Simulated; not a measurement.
# SrO: how well the lattice conducts heat

SrO in the cubic space group Fm3̄m, with a = 5.065 Å. LDA force constants from the program, at the computed lattice constants; third-order terms from a 4 × 4 × 4 supercell, between atoms up to 5.2 Å apart, 21 × 21 × 21 phonon wavevectors.

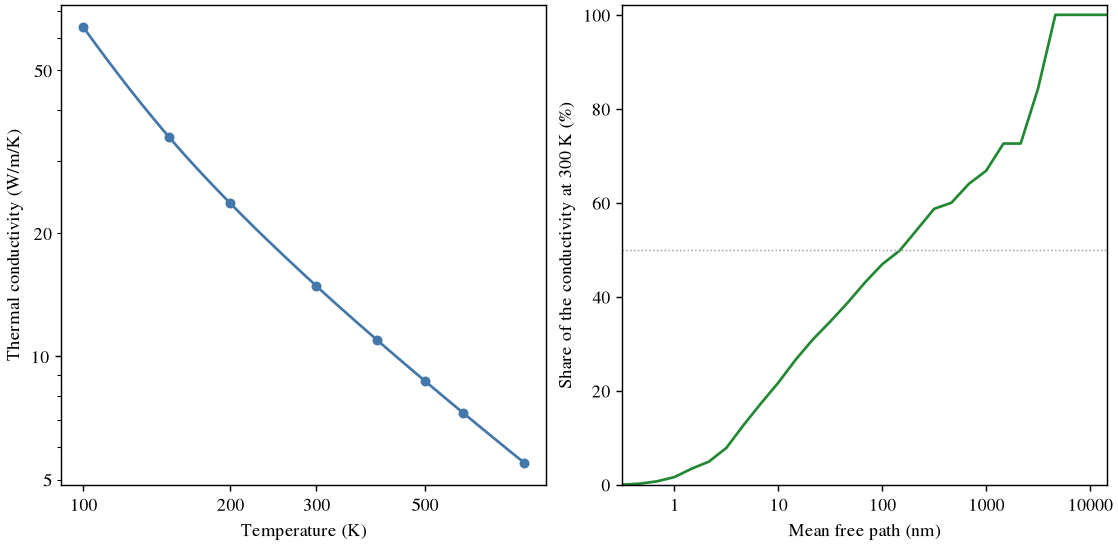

At 300 K the lattice conducts 15 W/m/K. From 300 K up the conductivity falls as T to the power −1.01, close to the 1/T that scattering between three phonons gives. In the relaxation-time approximation half of the heat at 300 K is carried by phonons with mean free paths under 150 nm. A film or grain of 100 nm would therefore conduct clearly worse than the bulk. Steps at the longest paths come from the finite mesh of wavevectors. Three-phonon scattering and scattering by natural isotopes are included, solved beyond the relaxation-time approximation. Four-phonon processes, which would lower the values, aren't included, nor are surfaces and defects, which limit real samples at low temperature.

The run (finite-displacement phonons and thermal conductivity, LDA, SrO, 2 atoms in the unit cell, k-mesh 8×8×8, cutoff 420 eV, supercell 4×4×4, third-order supercell 4×4×4, dense mesh 21×21×21) took 2.9 min on 1 × NVIDIA GB200 (shared by up to 2 runs) with 18 threads of Arm Neoverse V2, shared host.
